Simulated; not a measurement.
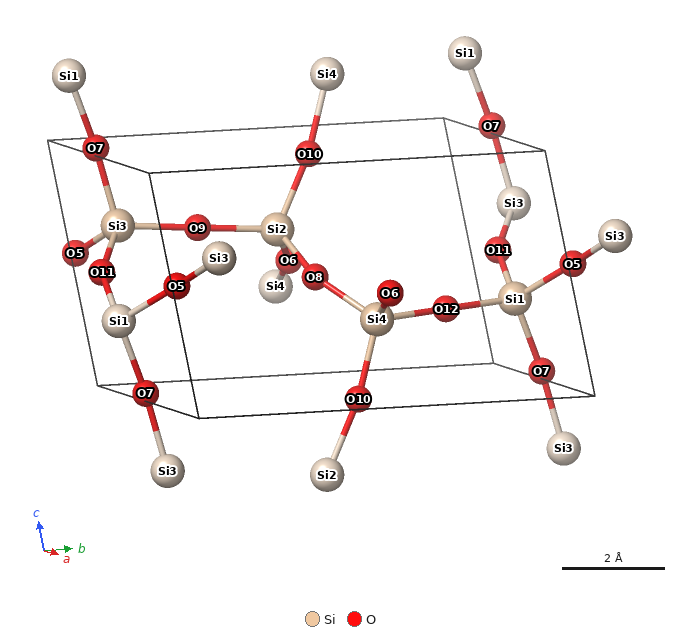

The structure (ball-and-stick view of the cell of the calculation, seen slightly off an axis; neighbours outside the cell are drawn fainter; atoms are numbered from 1 in the order of the input). Near neighbours in the crystal (not all of them lie inside the picture): Si has 4 O at 1.61 to 1.62 Å; O has 2 Si at 1.61 to 1.62 Å.

Single-point calculation, with input and output: SiO2

System: SiO2 (P2₁, 12 atoms in the cell).
Method: DFT PBE, scalar-relativistic, plane waves, PAW, no spin polarisation.

The structure derives from a Materials Project entry. Figures and captions count atoms from 1; the log counts them from 0 in places.

**The program's output**
```
Engine: dft, x86_64-unknown-linux-gnu
Pseudopotentials: kind: paw
Pseudopotential: Si, paw, valence charge 4, recommended cutoff 420 eV (normal), Si.paw
Pseudopotential: O, paw, valence charge 6, recommended cutoff 420 eV (normal), O.paw
Functional definition: PBE
  parameter kappa = 0.804
  parameter beta = 0.06672455060314922
  exchange = pbe_x(kappa = kappa, mu = beta*pi^2/3)
  correlation = pbe_c(beta = beta)
Crystal: 12 atoms, lattice volume = 200.278 Å³
Basis set: ecut = 420 eV, 3945 PW (Γ), exchange–correlation on 72×120×72 points (8 copies of the dense FFT grid, shifted against one another)
Bands: 44, of which v1, the nominal top of the filled ones, is band 32 counted from 1 (31 counted from 0)
Symmetry: 2 space group operations
Space group: P21 (ITA 4), of the structure as read, at distance tolerance 5.9e-5 Å
k-points: 20 of 32
Non-local potential: Si, projectors of the file, l = 0: 2, l = 1: 2, l = 2: 2
Non-local potential: O, projectors of the file, l = 0: 2, l = 1: 2, l = 2: 1
PAW form: soft (Blöchl's): semilocal exchange-correlation on the pseudo side does not see the compensation charge
PAW one-centre angular grid: Si, 110 points (default); XC on 64 Gauss nodes
PAW one-centre angular grid: O, 110 points (default); XC on 64 Gauss nodes
Initial density: superposition of atomic densities (neutral atoms: chi_scale 0, normalization atom), corrected by the library's trained network
Initial wavefunctions: pseudopotential atomic-orbital guess
Functional: x = pbe(κ = 0.804, μ = 0.2195149727645171), c = pbe(β = 0.06672455060314922)
SCF iter   1: F=—  HF=-7096.290595 eV  |F-HF|=—  |Δ(HF+E_count)|=         —  Δρ=1.48e-3  dr2=3.06e-3  ethr=1.77e-3  ⟨swp⟩=7.3  Hψ=4754  notcnv=0  defer=7
preconditioner: auto → Resta (q_TF=auto, 2.256 Å⁻¹)  ε∞=2.6  [insulator: Δε(μ)=5.373 eV  Ē_g=16.354 eV  σ=0.100 eV  W_gap=1.00  n_scr=36 (ndim 8)  ℏωp=21.0 eV  f_vac=0.307  D(μ)=0.00/eV (n_scr^D=0)  ε∞_Penn≈2.6]
SCF iter   2: F=—  HF=-7096.292355 eV  |F-HF|=—  |Δ(HF+E_count)|=   1.76e-3  Δρ=4.91e-4  dr2=2.00e-4  ethr=4.79e-6  ⟨swp⟩=2.0  Hψ=1518  notcnv=0  defer=9
SCF iter   3: F=—  HF=-7096.292789 eV  |F-HF|=—  |Δ(HF+E_count)|=   4.34e-4  Δρ=2.34e-4  dr2=5.68e-5  ethr=3.13e-7  ⟨swp⟩=2.0  Hψ=1231  notcnv=0
automatic band count: iteration 3 solves 41 bands in place of 44: the levels show a gap, and the empty bands left out lie too high to hold charge; the band table lists the bands solved (type scf.n_extra_bands for more)
SCF iter   4: F=—  HF=-7096.293237 eV  |F-HF|=—  |Δ(HF+E_count)|=   4.48e-4  Δρ=1.09e-4  dr2=1.20e-5  ethr=8.88e-8  ⟨swp⟩=3.0  Hψ=1482  notcnv=0
SCF iter   5: F=—  HF=-7096.293277 eV  |F-HF|=—  |Δ(HF+E_count)|=   3.97e-5  Δρ=3.05e-5  dr2=1.17e-6  ethr=1.87e-8  ⟨swp⟩=2.0  Hψ=1185  notcnv=0
SCF iter   6: F=—  HF=-7096.293279 eV  |F-HF|=—  |Δ(HF+E_count)|=   1.74e-6  Δρ=1.02e-5  dr2=1.60e-7  ethr=1.82e-9  ⟨swp⟩=2.0  Hψ=1246  notcnv=0
SCF iter   7: F=-7096.293279 eV  HF=-7096.293279 eV  |F-HF|=1.71e-9  |Δ(HF+E_count)|=   1.28e-8  Δρ=1.37e-6  dr2=2.49e-9  ethr=1.56e-10  ⟨swp⟩=10.2  Hψ=3798  notcnv=0
SCF 1 converged in 7 iterations: F = -7096.293279 eV  dr2 = 2.49e-9
  greatest PAW one-centre occupation: 0.859 electrons in one spin orbital (limit 2), on the O atom at site 10 (counted from 0), in its partial waves of l = 0
```

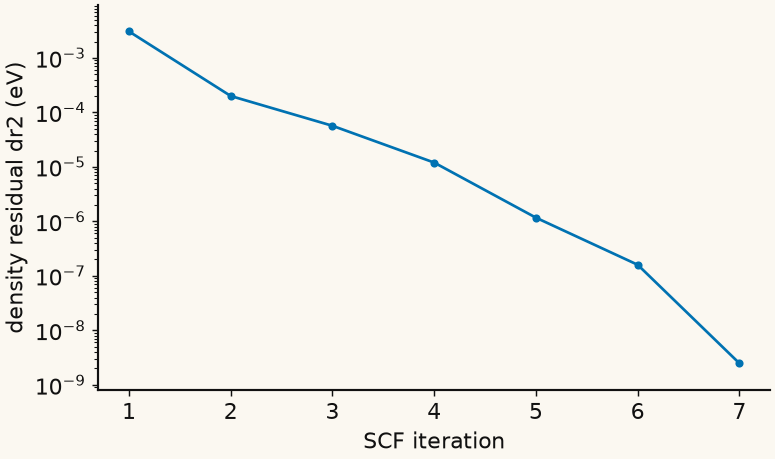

Convergence of the self-consistent field: density residual dr2 against the SCF iteration. The residual falls at every step.

```
SCF converged after 7 iterations
Free energy (F): -7096.293279 eV
Harris-Foulkes:  -7096.293279 eV  (|F-HF|=1.71e-9)
Internal energy: -7096.293279 eV  (E = F + TS)
E sigma→0 (E₀):  -7096.293279 eV
Fermi energy:    3.004315 eV
--- Per-component energies (eV) ---
  E_band       = -426.977130
  E_kinetic    = 1607.210372
  E_local      = -5115.409027  (includes V_loc(G=0)·N_el)
  E_nonlocal   = 479.340690
  E_hartree    = 1927.248725
  E_xc         = -814.900136
  E_vxc        = -945.596760  (∫ρ·V_xc dr)
  E_paw        = -3325.560225  (= ΣΔE_a)
  E_vpaw       = -307.038343  (= ΣTr[D̂ρ^β])
  E_aug_tail   = 0.020883  (compensation charges beyond the density's cutoff)
  E_ewald      = -1854.244560
  E_smearing   = -0.000000  (= −TS)
  E_closure    = 0.000000  (closes the sum)
  Σ components = -7096.293279   (vs F -7096.293279, Δ=0.00e0)
--- Forces (eV/Å), atoms counted from 1 ---
  atom   1  Si    -0.01554460     0.00783350     0.01330398
  atom   2  Si     0.01554460     0.00783350    -0.01330398
  atom   3  Si    -0.00989837    -0.01479733    -0.00576628
  atom   4  Si     0.00989837    -0.01479733     0.00576628
  atom   5  O     -0.00505402     0.03175944     0.01074060
  atom   6  O      0.00505402     0.03175944    -0.01074060
  atom   7  O     -0.01838859     0.01905375    -0.00339445
  atom   8  O      0.00920320    -0.03760527    -0.00275269
  atom   9  O     -0.00658197    -0.00622635    -0.00837341
  atom  10  O      0.01838859     0.01905375     0.00339445
  atom  11  O     -0.00920320    -0.03760527     0.00275269
  atom  12  O      0.00658197    -0.00622635     0.00837341
  max |Σ_I F_I| component: 3.55e-5 eV/Å
--- Stress (GPa, compression-positive) ---
        0.053107       0.000000       0.028533
        0.000000       0.171345       0.000000
        0.028530       0.000000       0.086205
  P = ⅓ Tr σ = 0.1036 GPa (1.036 kbar)
--- Band table (eV; the first three rows and the last of 20) ---
  k-point 0: bands = ["-19.0281", "-18.6172", "-17.6971", "-17.0535", "-17.0476", "-17.0387", "-17.0366", "-17.0304", "-9.6097", "-8.4732", "-6.2694", "-5.5684", "-5.5002", "-5.4795", "-5.2584", "-5.2331", "-2.6938", "-2.2411", "-2.2233", "-2.0497", "-2.0159", "-1.6899", "-1.6542", "-1.6413", "-1.6101", "-1.5719", "-0.8329", "-0.6537", "0.1188", "0.2224", "0.2850", "0.3033", "5.7018", "7.8453", "8.5340", "8.8164", "9.1690", "9.2044", "9.2158", "9.4310", "10.4014"]
  k-point 1: bands = ["-18.8819", "-18.4550", "-17.8892", "-17.2967", "-17.0698", "-17.0543", "-17.0439", "-17.0339", "-9.1539", "-8.0223", "-6.7528", "-5.7745", "-5.4949", "-5.3389", "-5.1197", "-5.0950", "-2.7184", "-2.3624", "-2.2279", "-2.1522", "-2.0990", "-1.9188", "-1.8039", "-1.6078", "-1.3768", "-1.2909", "-1.0401", "-0.8827", "-0.1386", "-0.0893", "0.0072", "0.1405", "6.4125", "8.5053", "8.7538", "9.1413", "9.3827", "9.4334", "9.7377", "9.9680", "10.3203"]
  k-point 2: bands = ["-18.6318", "-18.1907", "-18.1713", "-17.6725", "-17.0785", "-17.0593", "-17.0491", "-17.0390", "-8.4531", "-7.4324", "-7.3208", "-6.2989", "-5.3171", "-5.3039", "-4.9969", "-4.9774", "-2.7406", "-2.5076", "-2.4499", "-2.3137", "-2.0826", "-2.0145", "-1.6596", "-1.5332", "-1.3891", "-1.1709", "-1.0782", "-0.7917", "-0.6316", "-0.5310", "-0.3526", "0.1431", "7.8597", "8.1230", "8.9891", "9.1676", "9.7533", "9.9059", "10.1435", "10.3390", "10.7651"]
  k-point 19: bands = ["-18.4980", "-18.4980", "-17.8309", "-17.8309", "-17.0636", "-17.0636", "-17.0526", "-17.0526", "-8.2306", "-8.2306", "-6.5505", "-6.5505", "-5.1504", "-5.1504", "-5.1031", "-5.1031", "-2.6706", "-2.6706", "-2.2538", "-2.2538", "-2.1366", "-2.1366", "-1.7377", "-1.7377", "-1.4167", "-1.4167", "-0.7177", "-0.7177", "-0.4876", "-0.4876", "-0.0171", "-0.0171", "8.1854", "8.1854", "8.5731", "8.5731", "9.6965", "9.6965", "10.3036", "10.3036", "10.8636"]
```

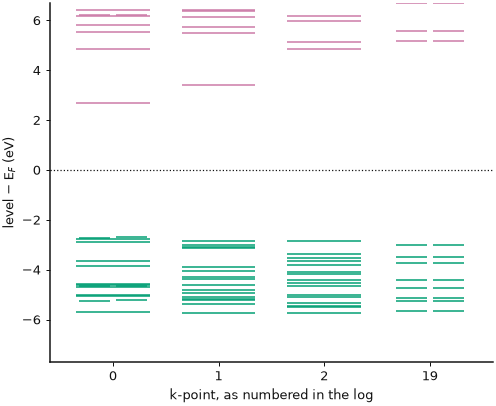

Kohn–Sham levels near the Fermi level (dotted) at the few k-points that the log prints; levels within 0.02 eV of each other stand side by side. Among these points the highest filled and lowest empty levels are 5.40 eV apart, which is the gap on the mesh.

The run was set up as follows.

**Input file**
```yaml
crystal:
  lattice:
    - [5.186797, 0.0, 0.0]
    - [0.0, 8.464716, 0.0]
    - [-2.551056, 0.0, 4.561638]
  atoms:
    - { symbol: Si, position: [0.622418, 0.93879, 0.352393] }
    - { symbol: Si, position: [0.377582, 0.43879, 0.647607] }
    - { symbol: Si, position: [0.289101, 0.06358, 0.685681] }
    - { symbol: Si, position: [0.710899, 0.56358, 0.314319] }
    - { symbol: O, position: [0.938629, 0.026641, 0.529064] }
    - { symbol: O, position: [0.061371, 0.526641, 0.470936] }
    - { symbol: O, position: [0.440817, 0.012241, 0.026405] }
    - { symbol: O, position: [0.563709, 0.465108, 0.476241] }
    - { symbol: O, position: [0.333517, 0.251141, 0.665983] }
    - { symbol: O, position: [0.559183, 0.512241, 0.973595] }
    - { symbol: O, position: [0.436291, 0.965108, 0.523759] }
    - { symbol: O, position: [0.666483, 0.751141, 0.334017] }
basis:
  ecutwfc: 420
kpoints:
  mp_grid: { grid: [4, 2, 4] }
hamiltonian:
  xc: pbe
scf:
  occupations: { method: gaussian, width: 0.1 }
output:
  forces: true
  stress: true
  eigenvalues: true
```

Launched with:
```bash
dft run input.yaml --threads 8 --pin off --max-ram 22528MiB --backend cpu --events-out ev --progress --plain --runs-dir out
```

**Key numbers**

- outcome: converged
- space group (tolerance 0.01 Å): P2₁ (4)
- electrons treated: 64
- free energy: −7096.2933 eV
- Fermi energy: 3.004 eV
- gap on the k-point mesh: 5.40 eV
- pressure: 0.10 GPa
- largest force (length of the vector): 0.039 eV/Å
- hardware: 8 threads of an x86-64 CPU, shared host
- wall time: 1.8 s (CPU time 11 s)
- peak memory: 0.72 GiB
